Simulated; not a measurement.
# MnGa₂S₄: which moments are parallel?

MnGa₂S₄ in the trigonal space group R3m. Collinear spins, LDA+U. Red arrows stand for moments up, blue ones for moments down; the arrows' direction in space is only a way to draw them. Other atoms are drawn small. Thin lines mark a cell that repeats in the calculation.

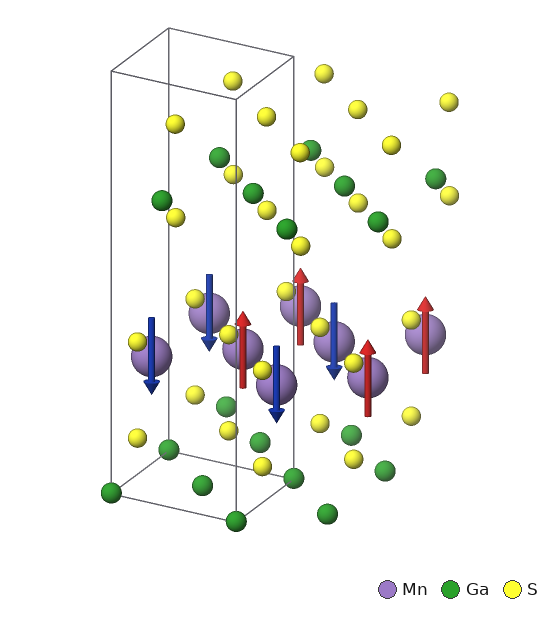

The Mn atoms carry 3.89 μB each, as the program attributes them to the atoms. Counted once each, as many moments point up as down, so the order is antiferromagnetic; the picture shows some atoms more than once. Seen from any one Mn atom, of the 6 Mn at 3.74 Å, 2 are parallel and 4 antiparallel; of the 6 Mn at 6.49 Å, 2 are parallel and 4 antiparallel. One run doesn't tell whether another order has a lower energy.

Cost of the run (SCF, LDA+U, spin-polarised, MnGa2S4, 14 atoms, k-mesh 8×8×4, cutoff 420 eV): 1.9 min of wall time on 4 threads of Arm Neoverse V2, shared host.
